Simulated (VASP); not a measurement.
## Iridium: electronic free energy of the static lattice less the lowest against volume, fitted and tested on a withheld row

System: Iridium, 1 Ir in the cell, space group Fm-3m. From the study “Iridium under strain”.

Method: PBE; plane waves and PAW (Ir) (VASP 6.6.1). Settings shared by all rows: PAW datasets (Ir), PAW release PBE 64, 17×17×17 k-mesh, ENCUT 400 eV, ISMEAR -1, SIGMA 0.05 eV. Spin-orbit coupling is left out, and with elements this heavy it would split and shift bands near the Fermi level.

Each row is one run; the cell is scaled evenly and the fractional positions agree within 0.0002.

The table, with one value held back:

```csv
volume (Å³/atom),electronic free energy of the static lattice less the lowest (meV/atom)
13.017,208.8
13.583,72.6
14.149,?
14.715,0.0
15.281,36.4
```

**Question.** Fit the rows given and predict the electronic free energy of the static lattice less the lowest at volume = 14.149 Å³/atom.

**Law.** Energy against volume follows the Birch–Murnaghan form, which is a polynomial in the Eulerian strain: second order (which fixes B′ at 4), a parabola in t = (V/14.149)^(−2/3) − 1. In symbols, E = c0 + c1 t + c2 t², with electronic free energy of the static lattice less the lowest in meV/atom.

**Fit.** Least squares on 4 rows gives c0 = 7.8173, c1 = 1326.8 and c2 = 38166.2.

| volume (Å³/atom) | t | computed | fit | computed − fit |
| --- | --- | --- | --- | --- |
| 13.017 | 0.057166 | 208.8 | 208.39 | 0.41 |
| 13.583 | 0.02759 | 72.6 | 73.48 | -0.88 |
| 14.715 | -0.02581 | 0.0 | -1.00 | 1.00 |
| 15.281 | -0.050017 | 36.4 | 36.93 | -0.53 |

The slope vanishes at t = -0.01738, so the minimum lies at V = 14.149 × (1 + t)^(−3/2) = 14.53 Å³/atom. There B = V d²E/dV² = (4/9)(1 + t)² (d²E/dt²) / V = 361 GPa.

**Prediction.** At volume = 14.149 Å³/atom, t = 0, so the law predicts 7.82 meV/atom. The computed value is 8.0 meV/atom, 0.18 above the prediction. The row lies between fitted rows, so this is an interpolation.

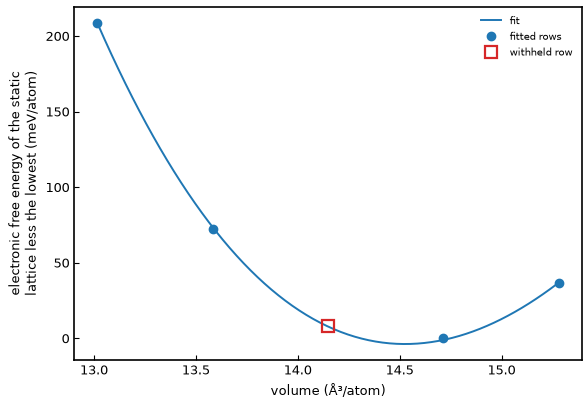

The rows, the fitted law and the withheld row.

Wall times in the study that this comes from, which may hold more runs than are used here (VASP, SCF and bands, PBE, Ir, 1 atom, k-mesh 17×17×17, cutoff 400 eV): 5 runs, 15 to 17 s each, on 2 MPI ranks of Intel Xeon Platinum 8375C at 2.90GHz (Ice Lake), shared host.

[Lines on the potential files, build, host, timing and source positions are cut from VASP's logs without a mark.]

[Logs are printed without paths, hosts, clocks, repeated set-up lines and the standing remarks that a program may print on its own settings, such as how far it seeks lower states.]

[Hosts, paths, dates, database ids (printed as entryN), source tags and the programs' standing remarks are cut or masked in the printed files.]

[A measured line is paired with the nearest computed mode of its activity, which favours agreement.]

[In band tables of VASP the shares of atoms and orbitals are scaled to a sum of 1 inside the atoms' spheres.]
